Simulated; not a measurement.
System: GaAs.

Input file:

```
crystal:
  lattice:
    - [0.0, 2.87509105, 2.87509105]
    - [2.87509105, 0.0, 2.87509105]
    - [2.87509105, 2.87509105, 0.0]
  atoms:
    - { symbol: Ga, position: [0.0, 0.0, 0.0] }
    - { symbol: As, position: [0.75, 0.75, 0.75] }
basis:
  ecutwfc: 420
kpoints:
  mp_grid: { grid: [12, 12, 12] }
hamiltonian:
  xc: lda
scf:
  occupations: { method: gaussian, width: 0.1 }
output:
  forces: true
  stress: true
  eigenvalues: true
  write_density: true
  write_potential: true
  elf: true
  volumetric_format: npy
relax:
  adjacent_minimum: "off"
  f_tol: 0.005
  max_steps: 80
  cell: { stress_tol: 0.05 }
```

Command:

```sh
dft run input.yaml --threads 4 --pin off --max-ram 8192MiB --backend cpu --events-out ev --progress --plain --runs-dir out
```

Below, planes, directions and counts refer to the conventional cell (a = 5.60 Å, b = 5.60 Å, c = 5.60 Å, α = 90.00°, β = 90.00°, γ = 90.00°).

The fields are those of the relaxed geometry.

Space group F-43m; a structure from a database of computed crystals, not necessarily the ambient phase.

Computed with an electronic-structure code, DFT LDA, scalar-relativistic, plane waves, PAW.

Q: What can the converged valence pseudo-density and electron localisation function tell about the bonding?

A: Ga–As (2.43 Å): ρ at the midpoint is about 0.51 e/Å³; the ELF peaks at about 0.75 between the atoms: localised, covalent bonding.

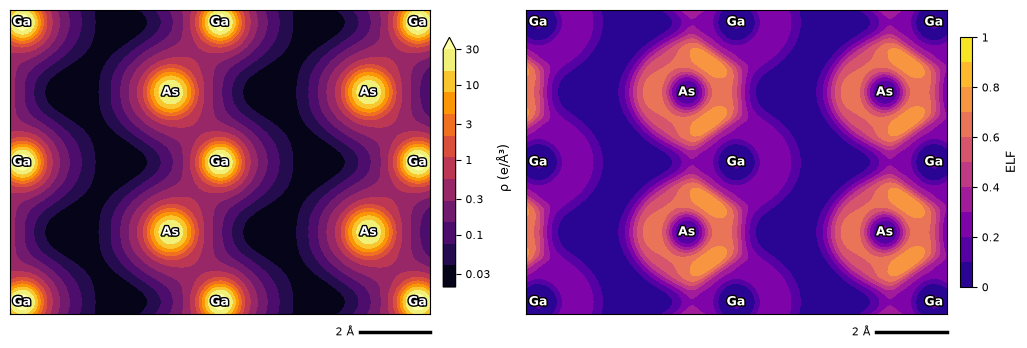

Computed valence pseudo-density and electron localisation function on the (101) plane of the conventional cell, in this order. 

Cost: the LDA cell relaxation behind this (2 atoms in its input) took 15 s (wall time) on 4 threads of Intel Xeon at 2.7 GHz, with a peak memory of 0.47 GiB. The host was shared, and the program was a development build.
